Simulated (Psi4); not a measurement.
# wB97M-V/def2-TZVPPD run of BrCl (bromine chloride)

What is the vertical singlet–triplet gap of BrCl (bromine chloride) at wB97M-V/def2-TZVPPD? 

The results are computed with Psi4 1.11.

**What was measured.**

NIST CCCBDB quotes, for the gas: dipole moment 0.52 D.

The results are compared with them further down.

## Step 1: The system as given

BrCl: 2 atoms, total charge 0, spin state singlet. SMILES: `ClBr`. Geometry: the measured bond length.

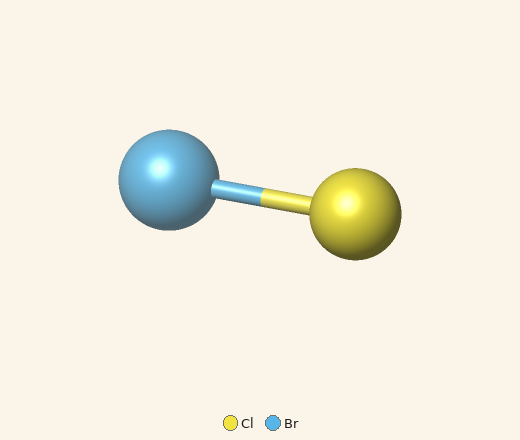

Viewed from a chosen angle; chlorine yellow, bromine blue.

## Step 2: A single-point energy at wB97M-V/def2-TZVPPD

Contents of job.dat:

```
memory 1.6 GB

molecule m {
  0 1
  Cl     0.000000     0.000000     0.000000
  Br     0.000000     0.000000     2.136065
  symmetry c1
  no_reorient
  no_com
}

set {
  basis def2-TZVPPD
  puream true
  e_convergence 1e-09
  d_convergence 1e-08
  scf_type pk
  dft_radial_points 99
  dft_spherical_points 590
}

e = energy('wb97m-v')
print_variables()
```

Started as:

```sh
$ psi4 -n 1 job.dat job.out
```

job.out:

```text
[...]
  Running in c1 symmetry.
[...]
  Nuclear repulsion =  147.402087646513593
[...]
  Multiplicity = 1
[...]
  Nalpha       = 26
  Nbeta        = 26
[...]
    Number of basis functions: 108
[...]
   @RKS iter   1: -3033.92533690073606   -1.37241e+00   1.29859e-02 ADIIS/DIIS
[...]
   @RKS iter  11: -3034.18246016732610   -2.72848e-12   2.73344e-09 DIIS
[...]
    Orbital Energies [Eh]
    ---------------------
    Doubly Occupied:
       1A   -483.558837     2A   -101.917164     3A    -62.862674
       4A    -56.551346     5A    -56.546021     6A    -56.546021
       7A     -9.687159     8A     -8.944716     9A     -7.393944
      10A     -7.382551    11A     -7.382551    12A     -6.735416
      13A     -6.717115    14A     -6.717115    15A     -2.815089
      16A     -2.810034    17A     -2.810034    18A     -2.795798
      19A     -2.795797    20A     -1.020611    21A     -0.868419
      22A     -0.540149    23A     -0.493545    24A     -0.493545
      25A     -0.390802    26A     -0.390802
[...]
  @RKS Final Energy: -3034.18246016732610
   => Energetics <=
    Nuclear Repulsion Energy =            147.4020876465135927
    One-Electron Energy =               -4510.2556858673606257
    Two-Electron Energy =                1423.3070538091574235
    DFT Exchange-Correlation Energy =     -94.8535714812639412
    Empirical Dispersion Energy =           0.0000000000000000
    VV10 Nonlocal Energy =                  0.2176557256271127
    Total Energy =                      -3034.1824601673260986
[...]
 Multipole Moments:
 ------------------------------------------------------------------------------------
     Multipole            Electronic (a.u.)      Nuclear  (a.u.)        Total (a.u.)
 ------------------------------------------------------------------------------------
 L = 1.  Multiply by 2.5417464519 to convert [e a0] to [Debye]
 Dipole X            :         -0.0000000            0.0000000           -0.0000000
 Dipole Y            :          0.0000000            0.0000000            0.0000000
 Dipole Z            :       -141.0948627          141.2802243            0.1853616
 Magnitude           :                                                    0.1853616
[...]
```

It took 29 s on 1 thread of Intel Xeon 6975P-C (Granite Rapids), shared host; peak memory 0.73 GiB.

## Step 3: The triplet

Contents of run.py:

```python
import psi4

psi4.set_memory(1600000000)
psi4.set_num_threads(1)
psi4.core.set_output_file('run.log', False)

geom = psi4.geometry("""
0 3
Cl     0.000000     0.000000     0.000000
Br     0.000000     0.000000     2.136065
symmetry c1
""")

options = {'basis': 'def2-TZVPPD', 'reference': 'uks', 'puream': True, 'e_convergence': 1e-09, 'd_convergence': 1e-08, 'scf_type': 'pk', 'dft_radial_points': 99, 'dft_spherical_points': 590, 'maxiter': 200}
psi4.set_options(options)

e_tot = psi4.energy('wb97m-v')
print(f'total energy {e_tot:.8f} hartree = {e_tot * 27.211386:.5f} eV')
for k, v in sorted(psi4.core.scalar_variables().items()):
    print(f'{k:45s} {v:18.10f}')
```

Started as:

```sh
$ python run.py
```

run.log:

```text
[...]
  Running in c1 symmetry.
[...]
  Nuclear repulsion =  147.402087646513593
[...]
  Multiplicity = 3
[...]
  Nalpha       = 27
  Nbeta        = 25
[...]
    Number of basis functions: 108
[...]
   @UKS iter   1: -3033.80789106259044   -1.25495e+00   1.31622e-02 DIIS/ADIIS
[...]
   @UKS iter  14: -3034.08172029929847   -3.63798e-12   3.88073e-09 DIIS
[...]
   @S^2 Observed:                2.006421599E+00
[...]
    Orbital Energies [Eh]
    ---------------------
    Alpha Occupied:
       1A   -483.564298     2A   -101.901746     3A    -62.867574
       4A    -56.555742     5A    -56.554789     6A    -56.550611
       7A     -9.673910     8A     -8.951955     9A     -7.379254
      10A     -7.377995    11A     -7.368141    12A     -6.736773
      13A     -6.733977    14A     -6.722344    15A     -2.820251
      16A     -2.819707    17A     -2.811116    18A     -2.808978
      19A     -2.806852    20A     -1.031163    21A     -0.895197
      22A     -0.575610    23A     -0.519302    24A     -0.497441
      25A     -0.425567    26A     -0.401182    27A     -0.290100
    Alpha Virtual:
[...]
  @UKS Final Energy: -3034.08172029929847
   => Energetics <=
    Nuclear Repulsion Energy =            147.4020876465135927
    One-Electron Energy =               -4510.1950654627016775
    Two-Electron Energy =                1423.3601347352703215
    DFT Exchange-Correlation Energy =     -94.8664313727058470
    Empirical Dispersion Energy =           0.0000000000000000
    VV10 Nonlocal Energy =                  0.2175541543247459
    Total Energy =                      -3034.0817202992984676
[...]
 Multipole Moments:
 ------------------------------------------------------------------------------------
     Multipole            Electronic (a.u.)      Nuclear  (a.u.)        Total (a.u.)
 ------------------------------------------------------------------------------------
 L = 1.  Multiply by 2.5417464519 to convert [e a0] to [Debye]
 Dipole X            :          0.0000000            0.0000000            0.0000000
 Dipole Y            :          0.0000000            0.0000000            0.0000000
 Dipole Z            :          4.4359264           -4.1717849            0.2641415
 Magnitude           :                                                    0.2641415
[...]
```

The script printed:

```text
total energy -3034.08172030 hartree = -82561.56885 eV
CURRENT ENERGY                                  -3034.0817202993
CURRENT REFERENCE ENERGY                        -3034.0817202993
DD SOLVATION ENERGY                                 0.0000000000
DFT FUNCTIONAL TOTAL ENERGY                     -3034.0817202993
DFT TOTAL ENERGY                                -3034.0817202993
DFT VV10 ENERGY                                     0.2175541543
DFT XC ENERGY                                     -94.8664313727
GRID ELECTRONS ALPHA                               26.9999998027
GRID ELECTRONS BETA                                24.9999997947
GRID ELECTRONS TOTAL                               51.9999995975
NUCLEAR REPULSION ENERGY                          147.4020876465
ONE-ELECTRON ENERGY                             -4510.1950654627
PCM POLARIZATION ENERGY                             0.0000000000
PE ENERGY                                           0.0000000000
SCF ITERATION ENERGY                            -3034.0817202993
SCF ITERATIONS                                     14.0000000000
SCF TOTAL ENERGY                                -3034.0817202993
TWO-ELECTRON ENERGY                              1423.3601347353
XC GRID RADIAL POINTS                              99.0000000000
XC GRID SPHERICAL POINTS                          590.0000000000
XC GRID TOTAL POINTS                           113686.0000000000
```

Run time: 37 s. Hardware: 1 thread of Intel Xeon 6975P-C (Granite Rapids), shared host; peak memory 0.73 GiB.

## Step 4: What came out

At wB97M-V/def2-TZVPPD:

| quantity | value |
| --- | --- |
| singlet: total energy | -3034.18246 Eh |
| singlet: dipole moment | 0.47 D |
| singlet: HOMO energy | -10.63 eV |
| singlet: LUMO energy | -1.29 eV |
| singlet: HOMO–LUMO gap | 9.35 eV |
| triplet: total energy | -3034.08172 Eh |
| triplet: dipole moment | 0.67 D |
| triplet: HOMO energy (highest over α and β) | -7.89 eV |
| triplet: LUMO energy (lowest over α and β) | -3.92 eV |
| triplet: ⟨S²⟩ | 2.006 |
| vertical energy of the triplet above the singlet | 2.741 eV |

In words: At this shape the triplet lies 2.74 eV (63 kcal/mol) above the singlet. At wB97M-V/def2-TZVPPD: Experiment gives 0.52 D for the dipole moment (NIST CCCBDB), so the computed value is 0.05 D (9 %) too low.
